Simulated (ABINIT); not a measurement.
# Which phonons couple to the electrons of Ca

Calcium (Ca) in the cubic space group Fm3̄m, with a = 5.528 Å. Computed with PBE in ABINIT: phonons by linear response on 4 × 4 × 4 wavevectors, at the computed lattice constants.

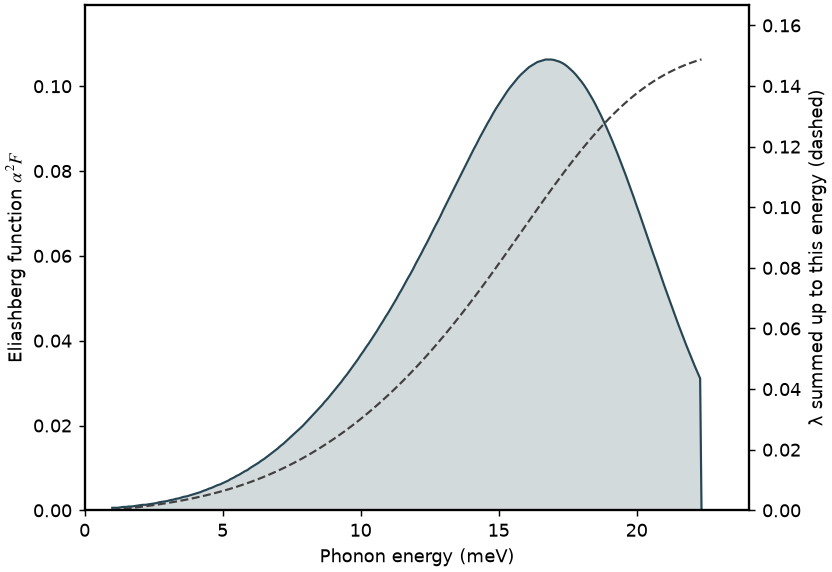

α²F counts the phonons at each energy, weighted by how strongly they scatter electrons at the Fermi level; λ is twice the integral of α²F(ω)/ω. The dashed line ends at λ = 0.14. Phonons under 14.5 meV supply half of it. The logarithmic mean of the phonon energies, weighted by the coupling, is 12.9 meV.

Measured cost of this study's runs, whether or not they are used above (ABINIT, PBE, Ca, 1 atom, cutoff 28 Ha), all on 8 MPI ranks of Arm Neoverse V1, shared host:

| run | k-mesh | q-mesh | wall time |
| --- | --- | --- | --- |
| single point | 8×8×8 | – | 4.8 s |
| phonons by linear response | 8×8×8 | 4×4×4 | 8.6 min |
| electron-phonon coupling | 24×24×24 | 4×4×4 | 59 s |

Each time is that of one step. Some steps read the files of earlier runs, which need not all be listed here.
